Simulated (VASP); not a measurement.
# GdSi2Rh2: structure and properties in VASP, part 2 of 9

What structure and properties does LDA + U give GdSi2Rh2, and how near are they to the measured ones? The start is a computed cell from the Materials Project.

VASP 6.6.1; LDA, DFT+U (Gd f 7 eV, Rh d 4 eV), spin-polarised from a ferromagnetic start; plane waves and PAW (Gd, Si, Rh_pv).

So far. Step 2 (First try): The fault in the input: ionic step far too long (POTIM = 3.0 and IBRION = 3). Lower POTIM, or use IBRION = 2.

## Step 3: Relaxing cell and atoms (LDA + U) (continued)

From OUTCAR (step 3):

```text
ion  position               nearest neighbor table
   1  0.000  0.000  0.000-   2 3.12   2 3.12   2 3.12   3 3.12   2 3.12   3 3.12   3 3.12   3 3.12
                             5 3.22   4 3.22   5 3.22   4 3.22   4 3.22   4 3.22   5 3.22   5 3.22
   2  0.623  0.623  0.000-   5 2.39   4 2.39   4 2.39   5 2.39   3 2.47   1 3.12   1 3.12   1 3.12
                             1 3.12
   3  0.377  0.377  0.000-   4 2.39   5 2.39   5 2.39   4 2.39   2 2.47   1 3.12   1 3.12   1 3.12
                             1 3.12
   4  0.750  0.250  0.500-   3 2.39   2 2.39   3 2.39   2 2.39   5 2.87   5 2.87   5 2.87   5 2.87
                             1 3.22   1 3.22   1 3.22   1 3.22
   5  0.250  0.750  0.500-   3 2.39   2 2.39   3 2.39   2 2.39   4 2.87   4 2.87   4 2.87   4 2.87
                             1 3.22   1 3.22   1 3.22   1 3.22

  LATTYP: Found a body centered tetragonal cell.
 ALAT       =     4.0542423800
 C/A-ratio  =     2.4696937236

 Subroutine GETGRP returns: Found 16 space group operations
 (whereof 16 operations were pure point group operations)

The static configuration has the point symmetry D_4h.

 Found     40 irreducible k-points:

   k-points           NKPTS =     40   k-points in BZ     NKDIM =     40   number of bands    NBANDS=     37

   dimension x,y,z NGX =    40 NGY =   40 NGZ =   40
   dimension x,y,z NGXF=    80 NGYF=   80 NGZF=   80

   ENCUT  =  450.0 eV  33.07 Ry    5.75 a.u.   9.98  9.98  9.98*2*pi/ulx,y,z

   NELECT =      56.0000    total number of electrons

 k-points in reciprocal lattice and weights: Automatic mesh
   0.00000000  0.00000000  0.00000000       0.003
   0.14285714  0.00000000  0.00000000       0.023
   0.28571429 -0.00000000  0.00000000       0.023
   0.42857143  0.00000000  0.00000000       0.023
   0.14285714  0.14285714  0.00000000       0.023
   0.28571429  0.14285714  0.00000000       0.047
   0.42857143  0.14285714  0.00000000       0.047
  -0.42857143  0.14285714 -0.00000000       0.047
  -0.28571429  0.14285714 -0.00000000       0.047
[...]
-0.42857143  0.42857143  0.42857143       0.012
  -0.42857143 -0.42857143  0.42857143       0.006

atom =   1  type =  1  l = 3

 onsite density matrix

spin component  1

  0.9902  0.0000  0.0002 -0.0000 -0.0000  0.0000  0.0000
  0.0000  0.9905 -0.0000 -0.0000 -0.0000 -0.0000 -0.0000
  0.0002 -0.0000  0.9908  0.0000 -0.0000 -0.0000  0.0000
 -0.0000 -0.0000  0.0000  0.9911  0.0000 -0.0000 -0.0000
 -0.0000 -0.0000 -0.0000  0.0000  0.9908 -0.0000 -0.0002
  0.0000 -0.0000 -0.0000 -0.0000 -0.0000  0.9910 -0.0000
  0.0000 -0.0000  0.0000 -0.0000 -0.0002 -0.0000  0.9902

spin component  2

  0.0027  0.0000 -0.0006  0.0000 -0.0000 -0.0000  0.0000
  0.0000  0.0030 -0.0000 -0.0000 -0.0000  0.0000 -0.0000
 -0.0006 -0.0000  0.0038  0.0000 -0.0000 -0.0000  0.0000
  0.0000 -0.0000  0.0000  0.0030  0.0000  0.0000 -0.0000
 -0.0000 -0.0000 -0.0000  0.0000  0.0038  0.0000  0.0006
 -0.0000  0.0000 -0.0000  0.0000  0.0000  0.0045 -0.0000
  0.0000 -0.0000  0.0000 -0.0000  0.0006 -0.0000  0.0027

 occupancies and eigenvectors

  o =  0.0025  v =  0.0000  0.0000  0.0000  0.0000  0.0000  0.0000  0.0000  0.0002 -0.0000  0.0001  0.0000  0.4052  0.0000 -0.9142      0.0000  0.0000  0.0000  0.0000  0.0000  0.0000  0.0000  0.0000  0.0000  0.0000  0.0000  0.0000  0.0000  0.0000
  o =  0.0025  v =  0.0000  0.0000  0.0000  0.0000  0.0000  0.0000  0.0000  0.9142 -0.0000  0.4052 -0.0000 -0.0001  0.0000  0.0002      0.0000  0.0000  0.0000  0.0000  0.0000  0.0000  0.0000  0.0000  0.0000  0.0000  0.0000  0.0000  0.0000  0.0000
  o =  0.0030  v =  0.0000  0.0000  0.0000  0.0000  0.0000  0.0000  0.0000  0.0000  1.0000 -0.0000  0.0000  0.0000 -0.0000  0.0000      0.0000  0.0000  0.0000  0.0000  0.0000  0.0000  0.0000  0.0000  0.0000  0.0000  0.0000  0.0000  0.0000  0.0000
  o =  0.0030  v =  0.0000  0.0000  0.0000  0.0000  0.0000  0.0000  0.0000 -0.0000  0.0000 -0.0000 -1.0000 -0.0000  0.0000 -0.0000      0.0000  0.0000  0.0000  0.0000  0.0000  0.0000  0.0000  0.0000  0.0000  0.0000  0.0000  0.0000  0.0000  0.0000
  o =  0.0041  v =  0.0000  0.0000  0.0000  0.0000  0.0000  0.0000  0.0000 -0.4052  0.0000  0.9142  0.0000  0.0000  0.0000  0.0000      0.0000  0.0000  0.0000  0.0000  0.0000  0.0000  0.0000  0.0000  0.0000  0.0000  0.0000  0.0000  0.0000  0.0000
  o =  0.0041  v =  0.0000  0.0000  0.0000  0.0000  0.0000  0.0000  0.0000 -0.0000  0.0000  0.0000  0.0000 -0.9142 -0.0000 -0.4052      0.0000  0.0000  0.0000  0.0000  0.0000  0.0000  0.0000  0.0000  0.0000  0.0000  0.0000  0.0000  0.0000  0.0000
  o =  0.0045  v =  0.0000  0.0000  0.0000  0.0000  0.0000  0.0000  0.0000 -0.0000 -0.0000  0.0000 -0.0000  0.0000 -1.0000  0.0000      0.0000  0.0000  0.0000  0.0000  0.0000  0.0000  0.0000  0.0000  0.0000  0.0000  0.0000  0.0000  0.0000  0.0000
  o =  0.9901  v =  0.9481  0.0000 -0.3179  0.0000  0.0001 -0.0000  0.0002  0.0000  0.0000  0.0000  0.0000  0.0000  0.0000  0.0000      0.0000  0.0000  0.0000  0.0000  0.0000  0.0000  0.0000  0.0000  0.0000  0.0000  0.0000  0.0000  0.0000  0.0000
  o =  0.9901  v = -0.0002  0.0000  0.0001  0.0000  0.3179  0.0000  0.9481  0.0000  0.0000  0.0000  0.0000  0.0000  0.0000  0.0000      0.0000  0.0000  0.0000  0.0000  0.0000  0.0000  0.0000  0.0000  0.0000  0.0000  0.0000  0.0000  0.0000  0.0000
  o =  0.9905  v = -0.0000  1.0000 -0.0000  0.0000  0.0000 -0.0000 -0.0000  0.0000  0.0000  0.0000  0.0000  0.0000  0.0000  0.0000      0.0000  0.0000  0.0000  0.0000  0.0000  0.0000  0.0000  0.0000  0.0000  0.0000  0.0000  0.0000  0.0000  0.0000
  o =  0.9909  v =  0.0012  0.0000  0.0035 -0.0000  0.9481 -0.0000 -0.3178  0.0000  0.0000  0.0000  0.0000  0.0000  0.0000  0.0000      0.0000  0.0000  0.0000  0.0000  0.0000  0.0000  0.0000  0.0000  0.0000  0.0000  0.0000  0.0000  0.0000  0.0000
  o =  0.9909  v = -0.3178 -0.0000 -0.9481 -0.0000  0.0035 -0.0000 -0.0012  0.0000  0.0000  0.0000  0.0000  0.0000  0.0000  0.0000      0.0000  0.0000  0.0000  0.0000  0.0000  0.0000  0.0000  0.0000  0.0000  0.0000  0.0000  0.0000  0.0000  0.0000
  o =  0.9910  v = -0.0000  0.0000 -0.0000  0.0000  0.0000  1.0000 -0.0000  0.0000  0.0000  0.0000  0.0000  0.0000  0.0000  0.0000      0.0000  0.0000  0.0000  0.0000  0.0000  0.0000  0.0000  0.0000  0.0000  0.0000  0.0000  0.0000  0.0000  0.0000
  o =  0.9911  v =  0.0000 -0.0000  0.0000  1.0000  0.0000 -0.0000 -0.0000  0.0000  0.0000  0.0000  0.0000  0.0000  0.0000  0.0000      0.0000  0.0000  0.0000  0.0000  0.0000  0.0000  0.0000  0.0000  0.0000  0.0000  0.0000  0.0000  0.0000  0.0000

atom =   4  type =  3  l = 2

 onsite density matrix

spin component  1

  0.6442  0.0000 -0.0000 -0.0000  0.0000
  0.0000  0.7906 -0.0000 -0.0000  0.0000
[...]
o =  0.8244  v =  0.0000  0.0000 -0.0000 -0.0000 -1.0000  0.0000  0.0000  0.0000  0.0000  0.0000      0.0000  0.0000  0.0000  0.0000  0.0000  0.0000  0.0000  0.0000  0.0000  0.0000

atom =   5  type =  3  l = 2

 onsite density matrix

spin component  1

  0.6442  0.0000 -0.0000  0.0000  0.0000
  0.0000  0.7906  0.0000 -0.0000  0.0000
 -0.0000  0.0000  0.7324  0.0000  0.0000
  0.0000 -0.0000  0.0000  0.7906 -0.0000
  0.0000  0.0000  0.0000 -0.0000  0.8244

spin component  2

  0.6349  0.0000 -0.0000  0.0000 -0.0000
  0.0000  0.7879  0.0000 -0.0000  0.0000
 -0.0000  0.0000  0.7363  0.0000  0.0000
  0.0000 -0.0000  0.0000  0.7879 -0.0000
 -0.0000  0.0000  0.0000 -0.0000  0.8240

 occupancies and eigenvectors

  o =  0.6349  v =  0.0000  0.0000  0.0000  0.0000  0.0000  1.0000  0.0000  0.0000  0.0000  0.0000      0.0000  0.0000  0.0000  0.0000  0.0000  0.0000  0.0000  0.0000  0.0000  0.0000
  o =  0.6442  v =  1.0000  0.0000  0.0000  0.0000  0.0000  0.0000  0.0000  0.0000  0.0000  0.0000      0.0000  0.0000  0.0000  0.0000  0.0000  0.0000  0.0000  0.0000  0.0000  0.0000
  o =  0.7324  v =  0.0000 -0.0000  1.0000 -0.0000 -0.0000  0.0000  0.0000  0.0000  0.0000  0.0000      0.0000  0.0000  0.0000  0.0000  0.0000  0.0000  0.0000  0.0000  0.0000  0.0000
  o =  0.7363  v =  0.0000  0.0000  0.0000  0.0000  0.0000  0.0000  0.0000  1.0000  0.0000 -0.0000      0.0000  0.0000  0.0000  0.0000  0.0000  0.0000  0.0000  0.0000  0.0000  0.0000
  o =  0.7879  v =  0.0000  0.0000  0.0000  0.0000  0.0000  0.0000  0.6697  0.0000 -0.7426 -0.0000      0.0000  0.0000  0.0000  0.0000  0.0000  0.0000  0.0000  0.0000  0.0000  0.0000
  o =  0.7879  v =  0.0000  0.0000  0.0000  0.0000  0.0000  0.0000  0.7426 -0.0000  0.6697 -0.0000      0.0000  0.0000  0.0000  0.0000  0.0000  0.0000  0.0000  0.0000  0.0000  0.0000
  o =  0.7906  v =  0.0000 -0.6311 -0.0000 -0.7757  0.0000  0.0000  0.0000  0.0000  0.0000  0.0000      0.0000  0.0000  0.0000  0.0000  0.0000  0.0000  0.0000  0.0000  0.0000  0.0000
  o =  0.7906  v =  0.0000  0.7757 -0.0000 -0.6311 -0.0000  0.0000  0.0000  0.0000  0.0000  0.0000      0.0000  0.0000  0.0000  0.0000  0.0000  0.0000  0.0000  0.0000  0.0000  0.0000
  o =  0.8240  v =  0.0000  0.0000  0.0000  0.0000  0.0000  0.0000  0.0000  0.0000 -0.0000  1.0000      0.0000  0.0000  0.0000  0.0000  0.0000  0.0000  0.0000  0.0000  0.0000  0.0000
  o =  0.8244  v =  0.0000 -0.0000 -0.0000  0.0000 -1.0000  0.0000  0.0000  0.0000  0.0000  0.0000      0.0000  0.0000  0.0000  0.0000  0.0000  0.0000  0.0000  0.0000  0.0000  0.0000

 average (electrostatic) potential at core
       1 -36.4510       2 -79.7566       3 -79.7566       4 -72.7687       5 -72.7687

 E-fermi :   8.8902

 spin component 1
 k-point     1 :       0.0000    0.0000    0.0000
  band No.  band energies     occupation
    ...
     28       6.8918      1.00000
     29       6.9391      1.00000
     30       7.8774      1.00000
     31       7.8774      1.00000
     32       8.0424      1.00000
     33       8.9878      0.13664
     34      11.3008     -0.00000
     35      11.3008     -0.00000
     36      11.5002     -0.00000
     37      12.8829     -0.00000

 k-point     2 :       0.1429    0.0000    0.0000
  band No.  band energies     occupation
    ...
     28       6.7343      1.00000
     29       7.0918      1.00000
     30       7.4282      1.00000
     31       7.6603      1.00000
     32       8.1301      1.00000
     33       9.3429     -0.00312
     34      10.1649     -0.00000
     35      10.9238     -0.00000
     36      13.0506      0.00000
     37      13.2462      0.00000

 k-point     3 :       0.2857   -0.0000    0.0000
  band No.  band energies     occupation
    ...
     28       6.5180      1.00000
     29       6.6419      1.00000
     30       6.7864      1.00000
     31       7.3378      1.00000
     32       8.7635      0.93451
     33       9.0266      0.04650
     34      10.4719     -0.00000
     35      11.1487     -0.00000
     36      13.0969      0.00000
     37      13.6296      0.00000

 k-point     4 :       0.4286    0.0000    0.0000
  band No.  band energies     occupation
    ...
     28       5.8325      1.00000
     29       5.8553      1.00000
     30       6.4798      1.00000
     31       7.1265      1.00000
     32       8.6035      1.03048
     33      10.1489     -0.00000
     34      11.4808     -0.00000
     35      11.5550     -0.00000
     36      12.6494     -0.00000
     37      13.2180      0.00000

 k-point     5 :       0.1429    0.1429    0.0000
  band No.  band energies     occupation
    ...
     28       6.5830      1.00000
     29       6.9172      1.00000
     30       7.3613      1.00000
     31       7.9791      1.00000
     32       8.3966      1.00133
     33       9.4511     -0.00027
     34       9.6818     -0.00000
     35      12.0328     -0.00000
     36      12.3398     -0.00000
     37      13.3181      0.00000

 k-point     6 :       0.2857    0.1429    0.0000
  band No.  band energies     occupation
    ...
     28       6.1408      1.00000
     29       6.3070      1.00000
     30       7.0008      1.00000
     31       7.9118      1.00000
     32       8.7217      1.00018
     33       9.4363     -0.00039
     34      10.2713     -0.00000
     35      11.8326     -0.00000
     36      12.6274     -0.00000
     37      13.1965      0.00000

  Total        0.0337562      0.0337562     -0.0243636      0.0000000     -0.0000000      0.0000000
  in kB        0.6916362      0.6916362     -0.4991887      0.0000000     -0.0000000      0.0000000
  external PRESSURE =       0.2946946 kB  Pullay stress =       0.0000000 kB

  energy-cutoff  :      450.00
  volume of cell :       78.20
      direct lattice vectors                 reciprocal lattice vectors
    -1.992200293  1.992200293  4.925615319     0.000000000  0.250978780  0.101510160
     1.992200293 -1.992200293  4.925615319     0.250978780  0.000000000  0.101510160
     1.992200293  1.992200293 -4.925615319     0.250978780  0.250978780  0.000000000

 POSITION                                       TOTAL-FORCE (eV/Angst)
 -----------------------------------------------------------------------------------
      0.00000      0.00000      0.00000        -0.000000     -0.000000     -0.000000
      0.00000      0.00000      6.14698         0.000000      0.000000     -0.009354
      0.00000      0.00000      3.70425        -0.000000     -0.000000      0.009354
      0.00000      1.99220      2.46281        -0.000000     -0.000000     -0.000000
      1.99220      0.00000      2.46281        -0.000000     -0.000000     -0.000000
 -----------------------------------------------------------------------------------
    total drift:                               -0.000000     -0.000000     -0.000000

  FREE ENERGIE OF THE ION-ELECTRON SYSTEM (eV)
  ---------------------------------------------------
  free  energy   TOTEN  =       -38.8580206461 eV

  energy  without entropy=      -38.8537737955  energy(sigma->0) =      -38.85660503

 reached required accuracy - stopping structural energy minimisation

 total charge
# of ion       s       p       d       f       tot
--------------------------------------------------
    1        2.028   5.598   0.592   6.952  15.170
    2        0.757   0.911   0.000   0.000   1.668
    3        0.757   0.911   0.000   0.000   1.668
    4        0.389   6.356   7.492   0.000  14.236
    5        0.389   6.356   7.492   0.000  14.236
--------------------------------------------------
tot          4.321  20.131  15.575   6.952  46.979

 magnetization (x)
# of ion       s       p       d       f       tot
--------------------------------------------------
    1       -0.002  -0.061   0.093   6.906   6.936
    2       -0.004  -0.000   0.000   0.000  -0.004
    3       -0.004  -0.000   0.000   0.000  -0.004
    4       -0.002   0.001   0.011   0.000   0.010
    5       -0.002   0.001   0.011   0.000   0.010
--------------------------------------------------
tot         -0.014  -0.059   0.115   6.906   6.949

[... 6 further parts left out ...]
```

The cell holds one magnetic atom, so no antiferromagnetic order fits into it. Experiment finds antiferromagnetic order in this phase (below 107 K, arxiv:1612.00781), so this ferromagnetic run describes another state. A U on the itinerant d states of such a compound is hard to justify; it moves the bands at the Fermi level and favours large moments. The PAW data sets were made with PBE, a small mismatch for LDA. The run keeps the 16 symmetry operations of its start, so it cannot find a distortion of lower symmetry.

Step by step:

| step | energy less that of the first step (eV) | largest force (eV/Å) | pressure (GPa) | volume (Å³) |
| --- | --- | --- | --- | --- |
| 1 | 0.0000 | 0.5127 | -8.83 | 82.29 |
| 2 | 0.2490 | 1.1789 | 19.53 | 71.95 |
| 3 | -0.1227 | 0.0001 | -0.28 | 78.31 |
| 4 | -0.1228 | 0.0143 | -0.06 | 78.21 |
| 5 | -0.1228 | 0.0264 | 0.14 | 78.13 |
| 6 | -0.1228 | 0.0099 | -0.22 | 78.27 |
| 7 | -0.1228 | 0.0066 | -0.06 | 78.21 |
| 8 | -0.1228 | 0.0083 | -0.08 | 78.20 |
| 9 | -0.1228 | 0.0177 | 0.06 | 78.16 |
| 10 | -0.1228 | 0.0112 | 0.02 | 78.19 |
| 11 | -0.1228 | 0.0104 | 0.05 | 78.19 |
| 12 | -0.1228 | 0.0094 | 0.03 | 78.20 |

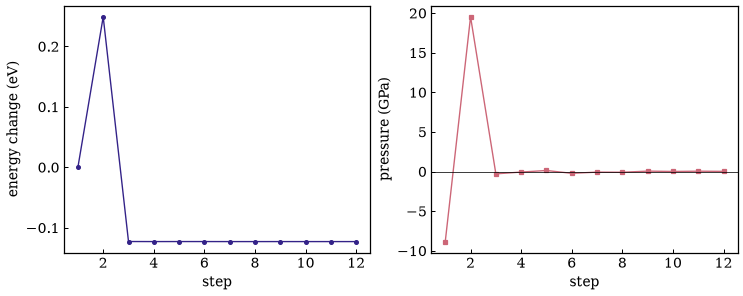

Energy and pressure along the relaxation.

| conventional cell, symmetrised | before | after | change |
| --- | --- | --- | --- |
| a (Å) | 4.054 | 3.984 | -1.7 % |
| b (Å) | 4.054 | 3.984 | -1.7 % |
| c (Å) | 10.013 | 9.851 | -1.6 % |
| volume (Å³/atom) | 16.46 | 15.64 | -5.0 % |

Final coordinates:

```cif
data_structure
_symmetry_space_group_name_H-M 'P 1'
_symmetry_Int_Tables_number 1
_cell_length_a 5.6745
_cell_length_b 5.6745
_cell_length_c 5.6745
_cell_angle_alpha 138.893
_cell_angle_beta 138.893
_cell_angle_gamma 59.538
_cell_volume 78.20
loop_
_atom_site_label
_atom_site_type_symbol
_atom_site_fract_x
_atom_site_fract_y
_atom_site_fract_z
_atom_site_occupancy
Gd1 Gd 0.00000 0.00000 0.00000 1
Si2 Si 0.62398 0.62398 0.00000 1
Si3 Si 0.37602 0.37602 0.00000 1
Rh4 Rh 0.75000 0.25000 0.50000 1
Rh5 Rh 0.25000 0.75000 0.50000 1
```

Numbers from this step:

- electrons: 56
- bands: 37
- irreducible k-points: 40
- symmetry operations: 16
- free energy (TOTEN): -38.86 eV
- energy at zero smearing: -38.86 eV
- Fermi energy: 8.890 eV
- pressure: 0.02947 GPa
- moment of the cell, from the last line of the log: 7.245 μB
- metallic: yes
- SCF cycles over all ionic steps: 112

Spin moment in the PAW sphere by atom:

| atom | spin moment in the PAW sphere (μB) |
| --- | --- |
| Gd1 | 6.94 |
| Si2 | 0.00 |
| Si3 | 0.00 |
| Rh4 | 0.01 |
| Rh5 | 0.01 |

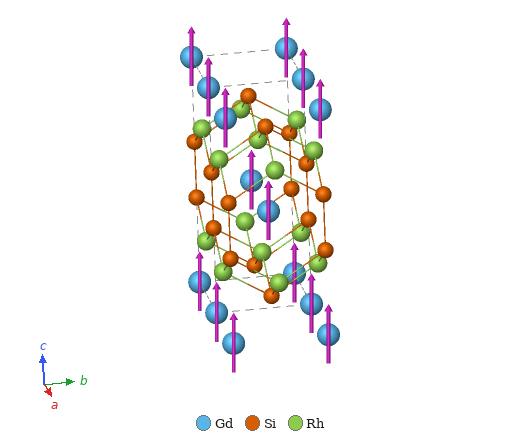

Spin moment in the PAW sphere as arrows, the longest 6.94 μB. Up and down stand for the sign. Arrows give size and sign along the axis of quantisation, drawn up and down the page. 2×1×1 conventional cells are drawn. Some periodic images of atoms are drawn too.

It ends with a largest force of 0.009 eV/Å and a pressure of 0.03 GPa.

Wall times in the study that this comes from, which may hold more runs than are used here (VASP, LDA+U, spin-polarised, GdSi2Rh2, 5 atoms, cutoff 450 eV), all on 4 MPI ranks of Intel Xeon Platinum 8259CL at 2.50GHz (Skylake/Cascade Lake), shared host:

| run | k-mesh | runs | wall time |
| --- | --- | --- | --- |
| cell relaxation | 7×7×7 | 2 | 4.5 to 11 min each |
| SCF | 7×7×7 | 1 | 2.2 min |
| SCF and bands | 7×7×7 | 1 | 6.4 min |
| SCF and DOS | 10×10×10 | 1 | 5 min |
| finite displacements | 11×11×11 | 1 | 78 min |
| SCF and field gradients | 7×7×7 | 1 | 1.9 min |
| SCF and optical response | 10×10×10 | 1 | 7.6 min |

[end of part 2 of 9]

[Lines on the potential files, build, host, timing and source positions are cut from VASP's logs without a mark.]

[Logs are printed without paths, hosts, clocks, repeated set-up lines and the standing remarks that a program may print on its own settings, such as how far it seeks lower states.]

[Hosts, paths, dates, database ids (printed as entryN), source tags and the programs' standing remarks are cut or masked in the printed files.]

[A measured line is paired with the nearest computed mode of its activity, which favours agreement.]

[In band tables of VASP the shares of atoms and orbitals are scaled to a sum of 1 inside the atoms' spheres.]
